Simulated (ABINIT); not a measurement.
Two runs on Al2O3 (Corundum).

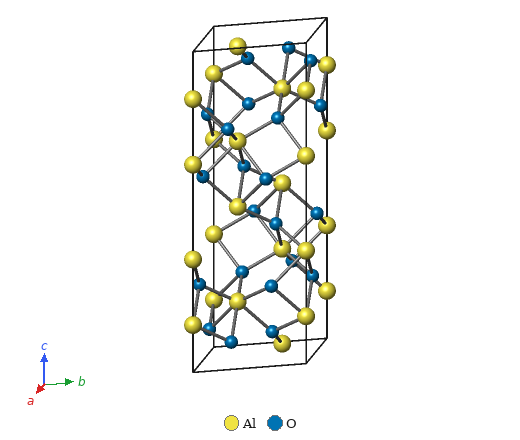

The structure (aluminium yellow, oxygen blue). Some periodic images of atoms are drawn too.

It takes space group R-3c (No. 167, trigonal). The conventional cell has a = 4.760 Å, b = 4.760 Å, c = 12.996 Å, α = 90.00°, β = 90.00°, γ = 120.00°. Al has 6 O at 1.85 to 1.97 Å nearest. Nearest to O lie 4 Al at 1.85 to 1.97 Å. Farther neighbours and most contacts between anions are not listed.

```xyz
10
Lattice="2.3802 1.3742 4.3319 -2.3802 1.3742 4.3319 0.0000 -2.7485 4.3319" Properties=species:S:1:pos:R:3 pbc="T T T"
Al    0.0000    0.0000    4.5765
Al    0.0000    0.0000    1.9213
Al    0.0000    0.0000    8.4191
Al    0.0000    0.0000   11.0743
O    -0.9203    1.3742    7.5808
O    -0.7300   -1.4841    7.5808
O     1.6503    0.1099    7.5808
O     0.9203   -1.3742    5.4148
O     0.7300    1.4841    5.4148
O    -1.6503   -0.1099    5.4148
```

The cell and positions come from the Crystallography Open Database and are kept as given unless a step says otherwise.

The first (ABINIT, G0W0 on PBE, norm-conserving files, 4×4×4 mesh, 72 bands, screening to 50.3 eV, Godby-Needs plasmon pole) moved the gap on the mesh from 6.27 eV to 8.44 eV.

Question: What gap does the second give (ABINIT, G0W0 on PBE, norm-conserving files, 4×4×4 mesh, 414 bands, screening to 201.4 eV, Godby-Needs plasmon pole)?

8.60 eV, that is +0.17 eV from the first. More bands and a higher cutoff deepen the correlation part, unequally for the two edges.

Measured cost of this study's runs, whether or not they are used above (ABINIT, PBE, Al2O3, 10 atoms, cutoff 36 Ha), all on 4 MPI ranks of Arm Neoverse V1, shared host:

| run | k-mesh | bands | screening cutoff | frequencies | wall time |
| --- | --- | --- | --- | --- | --- |
| SCF | 6×6×6 | – | – | – | 85 s |
| states at fixed density | 4×4×4 | 454 | – | – | 15 min |
| screening | 4×4×4 | 72 | 1.9 Ha | plasmon pole | 1.9 min |
| G0W0 self-energy | 4×4×4 | 72 | 1.9 Ha | plasmon pole | 12 s |
| screening | 4×4×4 | 414 | 7.4 Ha | plasmon pole | 34 min |
| G0W0 self-energy | 4×4×4 | 414 | 7.4 Ha | plasmon pole | 8.5 min |

Each time is that of one step. Some steps read the files of earlier runs, which need not all be listed here.

[Paths, hosts, dates, memory and timing lines, banners, echoed tables and standing remarks are left out of the program output.]

[Logs are printed without paths, hosts, clocks, repeated set-up lines and the standing remarks that a program may print on its own settings, such as how far it seeks lower states.]

[Runs of the session that timed out or met a known fault of the program may be left out.]

[Hosts, paths, dates, database ids (printed as entryN), source tags and the programs' standing remarks are cut or masked in the printed files.]

[G0W0 gaps are taken among the corrected bands and points alone; a level outside them can change the order at an edge.]

[Where the unnamed code stands beside ABINIT at settings called matched, ABINIT's density can come from a denser mesh and the files from another edition; pairs whose starting gaps differed by over 0.03 eV were left out, so agreement reads better than it is.]
